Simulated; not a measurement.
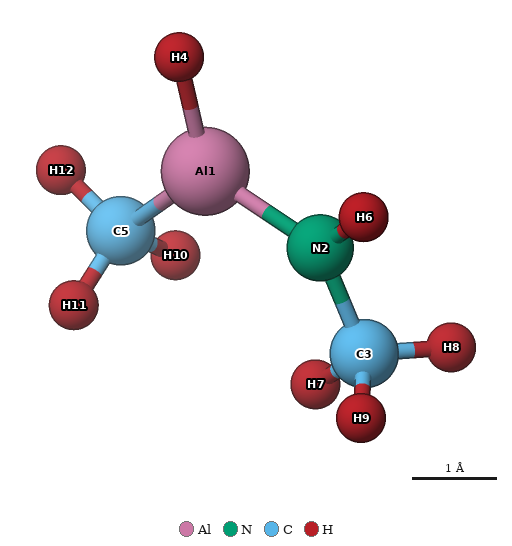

Fig. 1: The structure (ball-and-stick view, seen at a tilt; atoms are numbered from 1 in the order of the input). Sticks mark near contacts. Bond lengths as drawn: Al–C 1.95 Å, Al–H 1.59 Å, Al–N 1.77 Å, C–H 1.09 to 1.10 Å, C–N 1.45 Å and H–N 1.01 Å.

# Run report: C2H8AlN, single-point calculation

The run: single-point calculation of C2H8AlN. Method and program: RKS PBE0-D4/def2-TZVPP.

The geometry is the reactant side of a reaction. The reaction was set up to form N2–H4 and to break Al1–N2 and Al1–H4 (atoms counted from 1 in the order of the input); sticks are drawn by distance alone. The geometry comes from this level: PBE0-D4/def2-TZVP.

**Input file**
```yaml
crystal:
  periodic: [false, false, false]
  atoms:
    - {symbol: Al, position_ang: [-1.179973, -0.343605, -0.292282]}
    - {symbol: N, position_ang: [-0.132727, -0.657020, 1.102339]}
    - {symbol: C, position_ang: [1.220451, -0.206895, 1.341310]}
    - {symbol: H, position_ang: [-2.623517, -1.002742, -0.233167]}
    - {symbol: C, position_ang: [-0.508623, 0.748481, -1.764531]}
    - {symbol: H, position_ang: [-0.479940, -1.224972, 1.861089]}
    - {symbol: H, position_ang: [1.563792, 0.403148, 0.502021]}
    - {symbol: H, position_ang: [1.304387, 0.410921, 2.243934]}
    - {symbol: H, position_ang: [1.927883, -1.039052, 1.443878]}
    - {symbol: H, position_ang: [-0.078141, 1.689285, -1.407898]}
    - {symbol: H, position_ang: [0.282076, 0.227716, -2.314772]}
    - {symbol: H, position_ang: [-1.295569, 0.994734, -2.481923]}
basis:
  gaussian: {orbitals: def2-TZVPP}
hamiltonian: {xc: pbe0, dispersion: d4}
output: {orbitals: {seedname: orbitals}}
```

Machine: 4 threads of Arm Neoverse V1, 23 GiB of memory available, shared host.

Command:
```bash
dft run in.yaml --threads 4 --pin off --events-out ev --progress --plain --max-ram 9574MiB
```

**The program's output**
```
Functional definition: PBE0
  name "PBE0"
  cite "Adamo & Barone, J. Chem. Phys. 110, 6158 (1999) doi:10.1063/1.478522"
  cite "Perdew, Burke & Ernzerhof, Phys. Rev. Lett. 77, 3865 (1996) doi:10.1103/PhysRevLett.77.3865"
  parent pbe
  parameter a = 0.25
  parameter kappa = 0.804
  parameter beta = 0.06672455060314922
  exchange = (1 - a)*pbe_x(kappa = kappa, mu = beta*pi^2/3) + a*exact_x
  correlation = pbe_c(beta = beta)
1287 factors; their error is unknown
mean field evaluation 1: about -10273.0556 eV, gradient 7.9e1 eV
mean field evaluation 2: about -10252.1662 eV, gradient 1.1e2 eV
mean field evaluation 4: about -10286.1707 eV, gradient 7.6e0 eV
mean field evaluation 8: about -10286.2995 eV, gradient 5.2e-2 eV
mean field evaluation 16: about -10286.3035 eV, gradient 3.3e-5 eV
mean field -10286.30351441 eV, -378.0146818477 hartree, gradient 3.3e-5 eV, S^2 0.000000; 0 other end points of the search recorded, 0 dependent functions left out
reference -10286.30355160 eV, -378.0146832144 hartree; 20, 20 occupied and 227, 227 virtual orbitals, 1287 factors
Total energy: -10286.46904282 eV, -378.0207649046 hartree
```

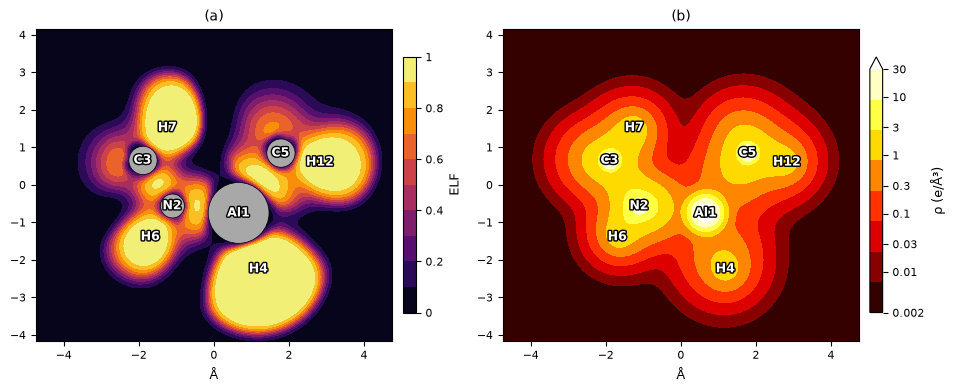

Fig. 2: (a) electron localisation function; (b) electron density on the plane of atoms N2, C3 and H7. Grey discs, where drawn, cover atomic cores. Atoms in the plane: Al, N, C and H. Al–N (1.77 Å): ρ at the midpoint is about 0.86 e/Å³; the ELF peaks at about 0.90 in the valence shell of N, 0.7 Å from its nucleus, and is about 0.65 at the midpoint. C–Al (1.95 Å): ρ is about 0.72 e/Å³ halfway; the ELF peaks at about 0.95 between the atoms (a shared but strongly polarised pair).

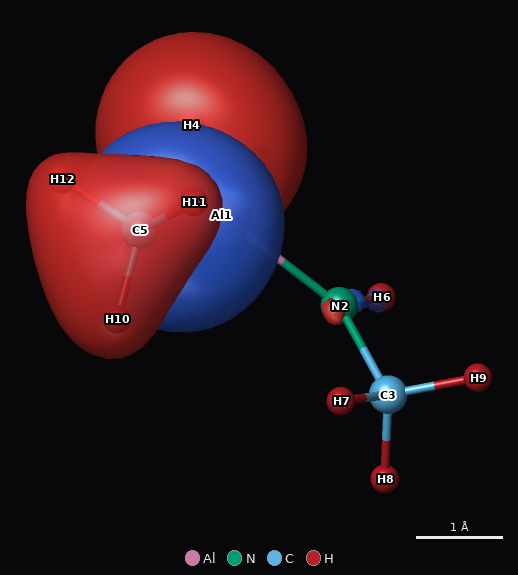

Fig. 3: One frontier orbital at ±0.1 Å⁻³ᐟ² (blue and red are the two phases), seen at an oblique angle. The HOMO−1, at −7.89 eV. Its weight (Hirshfeld) is mainly on C5 (35 %), Al1 (25 %) and H4 (25 %).

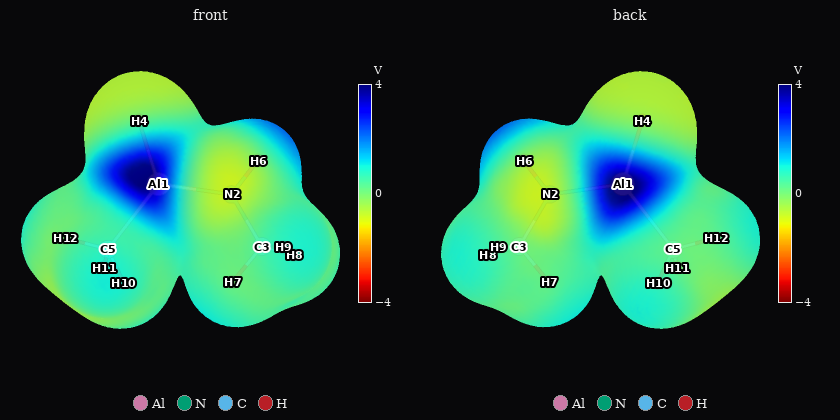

Fig. 4: The electrostatic potential painted on the density surface at 0.004 e/bohr³, seen face on and from behind; red is negative and blue positive. A positive charge is drawn to the negative regions and a negative charge to the positive ones.

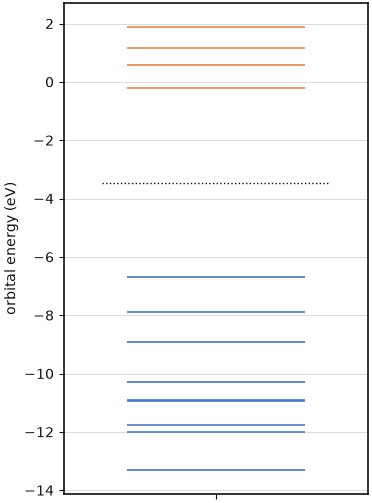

Fig. 5: Orbital energies near the frontier; the dotted line parts filled from empty levels, and levels within 0.02 eV of each other stand side by side. Highest filled −6.69 eV, lowest empty −0.22 eV, 6.47 eV apart.

**Summary**

```tsv
quantity	value
outcome	converged
total energy	−10286.4690 eV
mean-field energy	−10286.3036 eV
dispersion energy	−0.1655 eV
SCF solution under orbital rotations	stable
HOMO	−6.69 eV
LUMO	−0.22 eV
wall time	2.6 s (CPU time 9.5 s)
peak memory	0.51 GiB
```
